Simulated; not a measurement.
# In2O3 (R-3c):V_O, thermodynamic levels from a 80-atom cell

Wanted: the transition levels of a vacancy in In2O3 (R-3c), from a cell of 80 host atoms with 1 O taken out.

Method: place-levels on r2SCAN runs: charge-transition levels and formation energies with image-charge correction and potential alignment at the atomic sites; PAW set soft_1.

The experiments to compare with:

“Fabrication and performance enhancement of an In2O3/BiVO4 heterojunction for N-butanol gas sensing applications” (2024, pmc:11650617) reports for In2O3, rhombohedral (corundum-type), from the matched diffraction card and hexagonal indexing, by UV-visible absorption, Tauc-type extrapolation (hydrothermally grown microspheres, annealed at 400 C): band gap (optical gap from linear extrapolation of the absorption edge) 3.08 eV [Tauc-type extrapolation of powder absorption edge; transition type (direct or indirect) …].

## 1. Starting point

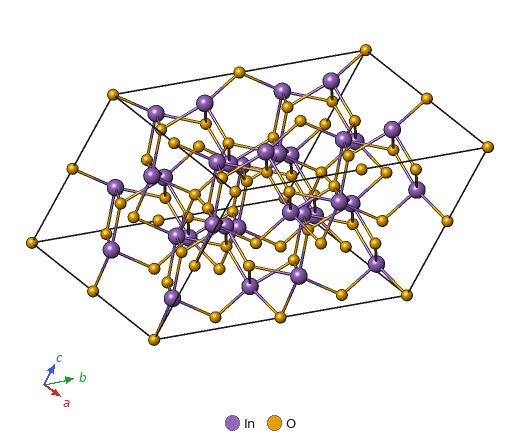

The starting structure, seen slightly off an axis (indium purple, oxygen orange). Bonds to atoms that aren't drawn are left out. Some periodic images of atoms are drawn too.

The cell holds 79 atoms: 32 In and 47 O. Cell: a = 11.607 Å, b = 11.607 Å, c = 11.607 Å, α = 56.7°, β = 56.7°, γ = 56.7°. It derives from In2O3 (space group R-3c). Nearest the centre at fractional (0.523, 0.375, 0.727): In73 at 2.13 Å, In53 at 2.13 Å, In12 at 2.26 Å, In11 at 2.26 Å, O6 at 2.83 Å, O37 at 2.83 Å, O38 at 2.95 Å, O18 at 2.95 Å.

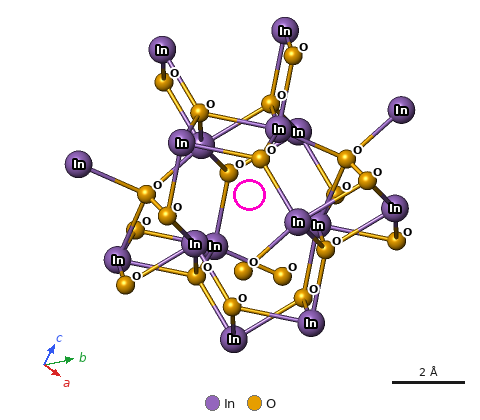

The atoms within 5 Å of the centre. A ring marks the centre wherever it is empty.

Coordinates:

```xyz
79
Lattice="5.5087 3.1804 9.7090 -5.5087 3.1804 9.7090 0.0000 -6.3609 9.7090" Properties=species:S:1:pos:R:3 pbc="T T T"
In    0.0000    0.0000    9.3634
In    0.0000    0.0000   12.4819
In    0.0000    0.0000    5.2001
In    0.0000    0.0000    2.0816
O    -1.9374   -0.1753    6.0681
O     0.8169    1.7655    6.0681
O     1.1205   -1.5902    6.0681
O     1.9374    0.1753    8.4954
O    -1.1205    1.5902    8.4954
O    -0.8169   -1.7655    8.4954
In    0.0000   -3.1804   14.2179
In    0.0000   -3.1804   17.3364
In    0.0000   -3.1804   10.0546
In    0.0000   -3.1804    6.9361
O    -1.9374   -3.3557   10.9226
O     0.8169   -1.4149   10.9226
O     1.1205   -4.7707   10.9226
O     1.9374   -3.0052   13.3499
O    -1.1205   -1.5902   13.3499
O    -0.8169   -4.9460   13.3499
In   -2.7543    1.5902   14.2179
In   -2.7543    1.5902   17.3364
In   -2.7543    1.5902   10.0546
In   -2.7543    1.5902    6.9361
O    -4.6918    1.4149   10.9226
O    -1.9374    3.3557   10.9226
O    -1.6338    0.0000   10.9226
O    -0.8169    1.7655   13.3499
O    -3.8749    3.1804   13.3499
O    -3.5713   -0.1753   13.3499
In   -2.7543   -1.5902   19.0724
In   -2.7543   -1.5902   22.1909
In   -2.7543   -1.5902   14.9091
In   -2.7543   -1.5902   11.7906
O    -4.6918   -1.7655   15.7771
O    -1.9374    0.1753   15.7771
O    -1.6338   -3.1804   15.7771
O    -0.8169   -1.4149   18.2044
O    -3.8749    0.0000   18.2044
O    -3.5713   -3.3557   18.2044
In    2.7543    1.5902   14.2179
In    2.7543    1.5902   17.3364
In    2.7543    1.5902   10.0546
In    2.7543    1.5902    6.9361
O     0.8169    1.4149   10.9226
O     3.5713    3.3557   10.9226
O     3.8749    0.0000   10.9226
O     4.6918    1.7655   13.3499
O     1.6338    3.1804   13.3499
O     1.9374   -0.1753   13.3499
In    2.7543   -1.5902   19.0724
In    2.7543   -1.5902   22.1909
In    2.7543   -1.5902   14.9091
In    2.7543   -1.5902   11.7906
O     3.5713    0.1753   15.7771
O     3.8749   -3.1804   15.7771
O     4.6918   -1.4149   18.2044
O     1.6338    0.0000   18.2044
O     1.9374   -3.3557   18.2044
In    0.0000    3.1804   19.0724
In    0.0000    3.1804   22.1909
In    0.0000    3.1804   14.9091
In    0.0000    3.1804   11.7906
O    -1.9374    3.0052   15.7771
O     0.8169    4.9460   15.7771
O     1.1205    1.5902   15.7771
O     1.9374    3.3557   18.2044
O    -1.1205    4.7707   18.2044
O    -0.8169    1.4149   18.2044
In    0.0000    0.0000   23.9269
In    0.0000    0.0000   27.0454
In    0.0000    0.0000   19.7636
In    0.0000    0.0000   16.6451
O    -1.9374   -0.1753   20.6316
O     0.8169    1.7655   20.6316
O     1.1205   -1.5902   20.6316
O     1.9374    0.1753   23.0589
O    -1.1205    1.5902   23.0589
O    -0.8169   -1.7655   23.0589
```

Screening for the image-charge correction: ε∞ = (5.22, 5.22, 4.98), ε0 = (12.14, 12.14, 15.15), computed on the host (DFPT, PBEsol, on the r2SCAN cell), and a cell off the functional's own equilibrium shifts the ionic part.

The cell's shortest repeat is 11.0 Å.

## 2. The runs of each charge state

A transition level is the Fermi level at which two charge states cost the same, so each charge needs its own total energy, at its own relaxed structure.

Random displacements of about 0.05 Å break the site symmetry at the start, so that the relaxation can reach a distorted minimum if there is one. Forces are taken at one point at (¼, ¼, ¼). The cell holds 1 electron more than the neutral one, with a uniform background that keeps it neutral on the whole. The electron count is odd, so at least one spin is unpaired; this run locks the moment at 1 μB.

The sampling was tested on the host first: at the k-points planned (1x1x1 shifted 0.25 0.25 0.25) its energy lies 0.006 eV an atom from the dense-mesh value, under the bound of 0.02 eV set for this test; that bounds the host's error, not the defect's.

One state's input; the others differ in charge, spin, start and seed, and in occupations where the table says so.

Input file qm1_M1.relax/input.yaml:

```yaml
crystal:
  lattice:
    - [2.75434774, 1.59022343, 4.85449674]
    - [-2.75434774, 1.59022343, 4.85449674]
    - [0.0, -3.1804468, 4.85449676]
  atoms:
    - { symbol: In, position: [0.64293421, 0.64293421, 0.64293421] }
    - { symbol: In, position: [0.85706579, 0.85706579, 0.85706579] }
    - { symbol: In, position: [0.35706579, 0.35706579, 0.35706579] }
    - { symbol: In, position: [0.14293421, 0.14293421, 0.14293421] }
    - { symbol: O, position: [0.04658888, 0.75, 0.45341112] }
    - { symbol: O, position: [0.75, 0.45341112, 0.04658888] }
    - { symbol: O, position: [0.45341112, 0.04658888, 0.75] }
    - { symbol: O, position: [0.95341112, 0.25, 0.54658888] }
    - { symbol: O, position: [0.54658888, 0.95341112, 0.25] }
    - { symbol: O, position: [0.25, 0.54658888, 0.95341112] }
  supercell: [2, 2, 2]
  defects: [{ vacancy: 54 }]
total_charge: -1
basis:
  ecutwfc: 500
  xc_grid: 2
hamiltonian:
  xc: r2scan
  pseudopotentials: { kind: paw, paw: { folder: soft_1 } }
kpoints:
  mp_grid: { grid: [1, 1, 1], shift: [0.25, 0.25, 0.25] }
magnetization:
  spin_polarized: true
  initial_magnetization: 1
  spin_locking: { lock_magnetization: hard }
scf:
  occupations: { method: fixed }
  max_iter: 80
output:
  forces: true
  charged_corrections:
    epsilon: [5.22, 5.22, 4.98]
    static_epsilon: [12.14, 12.14, 15.15]
relax:
  f_tol: 0.02
  max_steps: 80
  random_displacement: { amplitude: 0.05, seed: 4423 }
checkpoint:
  write: "../qm1_M1.relax.run"
  compress: false
  write_wavefunctions: true
  write_every: 100000
```

Launch:

```console
$ dft run input.yaml --threads 8 --pin off --max-ram 15073MiB --backend cpu --events-out ev --progress --plain --runs-dir out
```

Defect states can disperse in a cell of this size, so the energy is taken again at a 2×2×2 shifted mesh, on the relaxed structure.

The run of this state that the levels use, under r2SCAN:

Input file qm1_M1.point/input.yaml:

```yaml
crystal:
  checkpoint: "../qm1_M1.relax.run"
  host: checkpoint
total_charge: -1
basis:
  ecutwfc: 500
  xc_grid: 2
hamiltonian:
  xc: r2scan
  pseudopotentials: { kind: paw, paw: { folder: soft_1 } }
kpoints:
  mp_grid: { grid: [2, 2, 2], shift: [0.5, 0.5, 0.5] }
magnetization:
  spin_polarized: true
  initial_magnetization: 1
  spin_locking: { lock_magnetization: hard }
scf:
  occupations: { method: fermi_dirac, width: 0.01 }
  max_iter: 80
output:
  forces: true
  eigenvalues: true
  charged_corrections:
    epsilon: [5.22, 5.22, 4.98]
    static_epsilon: [12.14, 12.14, 15.15]
    defect_position: [0.523294, 0.375, 0.726706]
  eigenstates: { localisation: true }
  populations: true
  efg: {}
  band_densities: [{ bands: [v1, v1] }, { bands: [c1, c1] }]
  write_density: true
  write_potential: true
  volumetric_format: npy
checkpoint:
  read: "../qm1_M1.relax.run"
  write: "../qm1_M1.point.run"
  compress: false
  write_wavefunctions: false
  write_every: 100000
```

Relaxations under r2SCAN at one point at (¼, ¼, ¼); times on 8 threads of Arm Neoverse V2, shared host:

```csv
charge,moment (μB),occupations,outcome,steps,largest displacement against the far atoms (Å),time
−1,1,fixed,converged,5,0.16,4.3 min
0,0,fixed,converged,4,0.10,1.7 min
+1,1,fixed,converged,4,0.15,3.7 min
+2,0,fixed,converged,4,0.26,1.7 min
```

Single points under r2SCAN at a 2×2×2 shifted mesh; times on 8 threads of Arm Neoverse V2, shared host:

```csv
charge,moment (μB),occupations,outcome,time
−1,1,fermi-dirac,converged,5.2 min
0,0,fermi-dirac,converged,2.2 min
+1,1,fermi-dirac,converged,4.8 min
+2,0,fermi-dirac,converged,1.9 min
```

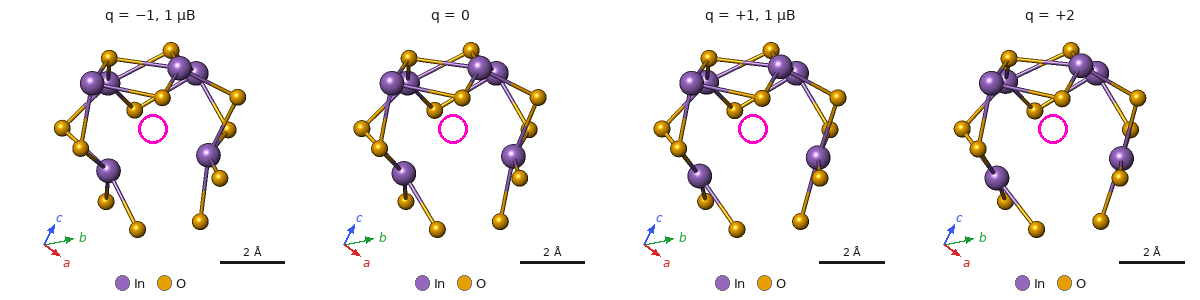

The structures near the centre after relaxation with r2SCAN, by charge. A ring marks the centre wherever it is empty.

Distances (Å) from the ideal centre to the nearest atoms after relaxation with r2SCAN:

```csv
charge,moment (μB),1.,2.,3.,4.,5.,6.
−1,1,In 1.98,In 1.98,In 2.36,In 2.36,O 2.76,O 2.76
0,0,In 2.14,In 2.14,In 2.36,In 2.36,O 2.75,O 2.75
+1,1,In 2.27,In 2.29,In 2.40,In 2.40,O 2.74,O 2.75
+2,0,In 2.38,In 2.39,In 2.43,In 2.43,O 2.72,O 2.72
```

## 3. Levels against the band edges, r2SCAN

A charged cell interacts with its images and the background, and its potential has another zero than the host's. place-levels removes the first by a point-charge model, screened by the static dielectric constant since the ions have relaxed around the charge, and the second by comparing potentials at atoms far from the defect.

The host is a run of the defect-free crystal in the same cutoffs, grids and k-points, so that basis and sampling errors cancel in part in the differences. The host is run in a cell of 10 atoms on a matching mesh. Its band edges are searched through the zone by a band path, so the gap is smaller than, or equal to, that on the mesh. Chemical potentials are energies per atom of O (O2 molecule), run with the same functional and cutoff.

Input file levels.point.yaml:

```yaml
host:
  run: host.point.run
states: [qm1_M1.point.run, q0.point.run, qp1_M1.point.run, qp2.point.run]
geometry_from:
  qm1_M1.point.run: qm1_M1.relax.run
  q0.point.run: q0.relax.run
  qp1_M1.point.run: qp1_M1.relax.run
  qp2.point.run: qp2.relax.run
  host.point.run: host.relax.run
chemical_potentials:
  O:
    energy: -565.989614
    dataset: <sha256 of the dataset>
epsilon: [5.22, 5.22, 4.98]
static_epsilon: [12.14, 12.14, 15.15]
vertical:
  - { from: qm1_M1.point.run, to: qm1_M1.point_neutral.run }
  - { from: qp1_M1.point.run, to: qp1_M1.point_neutral.run }
  - { from: qp2.point.run, to: qp2.point_neutral.run }
```

Launch:

```console
$ dft place-levels levels.point.yaml -- --threads 8 --pin off --max-ram 15073MiB
```

Numbers of over 12 decimals in the logs are rounded to 6 here.

Output:

```text
[... repeated set-up lines and file paths are left out, and long positions are rounded to six places ...]
(+2/+1) 1.779 eV above the valence edge, 0.023 eV under the conduction edge
(+1/0) 1.837 eV above the valence edge (+2.003 eV without the band-filling correction), in the conduction band; not on the lower envelope
(0/-1) 1.811 eV above the valence edge (+3.086 eV without the band-filling correction), in the conduction band; not on the lower envelope
(+1/-1) 1.824 eV above the valence edge (+2.544 eV without the band-filling correction), in the conduction band: charges between them are lowest nowhere
formation energy of charge +2: +0.581 eV with the Fermi level at the valence edge
formation energy of charge +1: +2.360 eV with the Fermi level at the valence edge
formation energy of charge 0: +4.197 eV with the Fermi level at the valence edge
formation energy of charge -1: +6.007 eV with the Fermi level at the valence edge
vertical -1 to 0: no energy, since no alignment is typed
  the change from vertical[0].from (qm1_M1.point.run) to vertical[0].to (qm1_M1.point_neutral.run): by its potential at epsilon [5.22, 5.22, 4.98] it stands at 0.489 0.376 0.761, with an rms radius of about 6.5 Å (3.7 3.9 3.7 Å across the planes of the cell's [...]
vertical +1 to 0: no energy, since no alignment is typed
  the change from vertical[1].from (qp1_M1.point.run) to vertical[1].to (qp1_M1.point_neutral.run): by its potential at epsilon [5.22, 5.22, 4.98] it stands at 0.532 0.374 0.718, with an rms radius of about 3.8 Å (2.2 2.3 2.2 Å across the planes of the cell's [...]
vertical +2 to 0: no energy, since no alignment is typed
  the change from vertical[2].from (qp2.point.run) to vertical[2].to (qp2.point_neutral.run): by its potential at epsilon [5.22, 5.22, 4.98] it stands at 0.539 0.374 0.712, with an rms radius of about 3.7 Å (2.1 2.2 2.1 Å across the planes of the cell's [...]
  edges by r2scan, gap 1.801 eV; the host is sampled to repeats of 22.03 Å
  the defect's cells are sampled to repeats of 22.03 Å, like sampling
  charge +2: -206343.9018 eV with its correction of +0.429 eV, at epsilon [12.14, 12.14, 15.15], aligned at sites: -0.1015 eV, mean over 29 atomic sites at or beyond 5.51 Å from the host's site at [0.5235, 0.3750, 0.7265] by the defect at [0.5233, 0.3750, [...]
  charge +1: -206333.6440 eV with its correction of +0.066 eV, at epsilon [12.14, 12.14, 15.15], aligned at sites: -0.0921 eV, mean over 29 atomic sites at or beyond 5.51 Å from the host's site at [0.5235, 0.3750, 0.7265] by the defect at [0.5233, 0.3750, [...]
  charge 0: +0.000 eV for its dipole among its images, +0.000 omitted
  charge -1: -206311.5973 eV with its correction of +0.164 eV, at epsilon [12.14, 12.14, 15.15], aligned at sites: -0.0062 eV, mean over 29 atomic sites at or beyond 5.51 Å from the host's site at [0.5235, 0.3750, 0.7265] by the defect at [0.5233, 0.3750, [...]
  of states[3] (qp2.point.run): it parts from the run at its places by a charge that spreads by about 2.2 Å along one vector (1.6 Å or more is wide), by its potential at epsilon [5.22, 5.22, 4.98], taken for that of held ions (one typed too small widens it), [...]
  of states[2] (qp1_M1.point.run): it parts from the run at its places by a charge that spreads by about 2.3 Å along one vector (1.6 Å or more is wide), by its potential at epsilon [5.22, 5.22, 4.98], taken for that of held ions (one typed too small widens [...]
  of states[1] (q0.point.run): a band-filling correction moves a carrier to the host's band edge, which changes its energy by -0.166 eV
  of states[0] (qm1_M1.point.run): how wide its charge is, is not read beside other atoms or cores, and a band state would take no correction. [...]
  of vertical[0].from (qm1_M1.point.run): its displacements don't fall off away from the defect: farther atoms stand 0.015 Å off the host's places. [...]
  of vertical[0].to (qm1_M1.point_neutral.run): its displacements don't fall off away from the defect: farther atoms stand 0.015 Å off the host's places. [...]
  of vertical[1].from (qp1_M1.point.run): its moments are held at its close (magnetization.spin_locking), by a field of 0.125 eV a Bohr magneton, and its energy and levels are of the state that this holds: a run that lets them go can end lower; [...]
  of vertical[2].from (qp2.point.run): its displacements don't fall off away from the defect: farther atoms stand 0.028 Å off the host's places. [...]
  of vertical[2].to (qp2.point_neutral.run): its displacements don't fall off away from the defect: farther atoms stand 0.028 Å off the host's places. [...]
```

Wall time 0.44 s (8 threads of Arm Neoverse V2, shared host).

Under r2SCAN the gap is 1.80 eV, (+2/+1) 1.78, (+1/0) 1.84 (outside the gap) (with band filling), (0/−1) 1.81 (outside the gap) (with band filling) eV.

Levels between the charges placed, in eV above the valence top:

```csv
,gap (eV),(+2/+1),(+1/0),(0/−1)
r2SCAN,1.80,1.78,1.84,1.81
```

Corrections by state:

```csv
charge,moment (μB),image terms and alignment (eV),band filling (eV),ε used,"over the lowest of its charge, as the program ranks them, band filling apart (eV)"
+2,0.0,0.429,-,"principal values (12.14, 12.14, 15.15)",0.000
+1,1.0,0.066,-,"principal values (12.14, 12.14, 15.15)",0.000
0,0.0,0.000,-0.166,-,0.000
−1,1.0,0.164,-1.441,"principal values (12.14, 12.14, 15.15)",0.000
```

The charged structures listed were also run neutral, and place-levels reads from each pair, by the potential or the spins, how wide the charge is by which they differ; that can be the carrier of either run.

```csv
charge,rms radius (Å),spread where it is widest against the cell (Å),wide from (Å),reading
+2,3.7,2.19,1.57,wide
+1,3.8,2.26,1.57,wide
−1,6.5,3.92,1.57,wide
```

The neutral runs of these pairs need not share the spin of the lowest neutral state, and very wide values only mean spread over the cell.

From the program's caveats on the states, each cut to its opening words:

- charge +2: it parts from the run at its places by a charge that spreads by about 2.2 Å along one vector (1.6 Å or more is wide), by its potential at epsilon [5.22, 5.22, [...]
- charge +2: its displacements don't fall off away from the defect: farther atoms stand 0.028 Å off the host's places
- charge +1 (1 μB): it parts from the run at its places by a charge that spreads by about 2.3 Å along one vector (1.6 Å or more is wide), by its potential at epsilon [5.22, 5.22, [...]
- charge +1 (1 μB): the host's ions (past the first shell or, of a walk that freed a part, those that it held) aren't shown at rest: they stand up to 0.101 Å off their sites, 1.12 [...]
- charge +1 (1 μB): its moments are held at its close (magnetization.spin_locking), by a field of 0.125 eV a Bohr magneton, and its energy and levels are of the state that this [...]
- charge +1 (1 μB), −1 (1 μB): flagged: stability check not made
- charge 0: a band-filling correction moves a carrier to the host's band edge, which changes its energy by -0.166 eV
- charge −1 (1 μB): how wide its charge is, is not read beside other atoms or cores, and a band state would take no correction
- charge −1 (1 μB): a band-filling correction moves a carrier to the host's band edge, which changes its energy by -1.441 eV
- charge −1 (1 μB): the host's ions (past the first shell or, of a walk that freed a part, those that it held) aren't shown at rest: they stand up to 0.075 Å off their sites, 0.67 [...]
- charge −1 (1 μB): its displacements don't fall off away from the defect: farther atoms stand 0.015 Å off the host's places
- charge −1 (1 μB): its moments are held at its close (magnetization.spin_locking), by a field of 0.198 eV a Bohr magneton, and its energy and levels are of the state that this [...]

The host's formation energy from the elements is -1.822 eV per atom; it sets how far the chemical potentials can move.

Limit set by the element alone; other compounds of these elements are not counted. Chemical potentials from the elements' reference states: In 0.00 eV, O -3.04 eV. Formation energy by charge state (In-rich; gap 1.80 eV):

```csv
charge,at valence top (eV),at conduction bottom (eV),correction included (eV)
+2,-2.46,1.15,0.43
+1,-0.68,1.12,0.07
0,1.16,1.16,-0.17
−1,2.97,1.17,-1.28
```

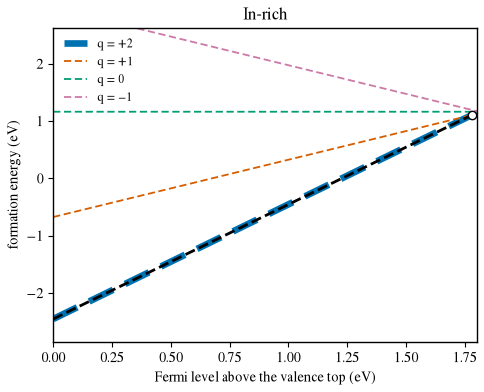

Formation energy against Fermi level; the thick line follows the lowest charge state and circles mark the transition levels.

Limit set by the element alone; other compounds of these elements are not counted. Chemical potentials from the elements' reference states: O 0.00 eV, In -4.56 eV. Formation energy by charge state (O-rich; gap 1.80 eV):

```csv
charge,at valence top (eV),at conduction bottom (eV),correction included (eV)
+2,0.58,4.18,0.43
+1,2.36,4.16,0.07
0,4.20,4.20,-0.17
−1,6.01,4.21,-1.28
```

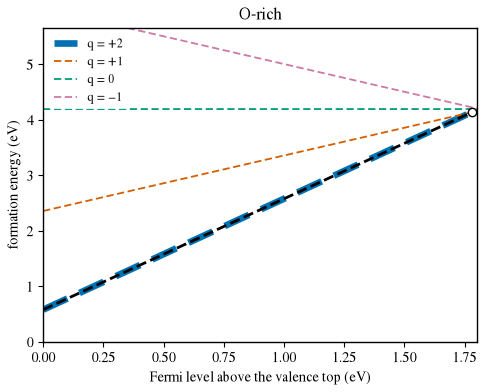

Formation energy against Fermi level; the thick line follows the lowest charge state and circles mark the transition levels.

(Continued in part 2 of 2.)

[Logs are printed without paths, hosts, clocks, repeated set-up lines and the standing remarks that a program may print on its own settings, such as how far it seeks lower states.]

[Hosts, paths, dates, database ids (printed as entryN), source tags and the programs' standing remarks are cut or masked in the printed files.]

[Where a table of states has a column of steps, it counts the stored structures, which are thinned; the runs took as many ionic steps or more.]

[A defect's name tells the site on which it was built; relaxed atoms can leave that site.]

[For some hosts the program warned that the k-mesh of the response run may be too coarse for force constants and the static dielectric constant; such warnings are not shown here.]
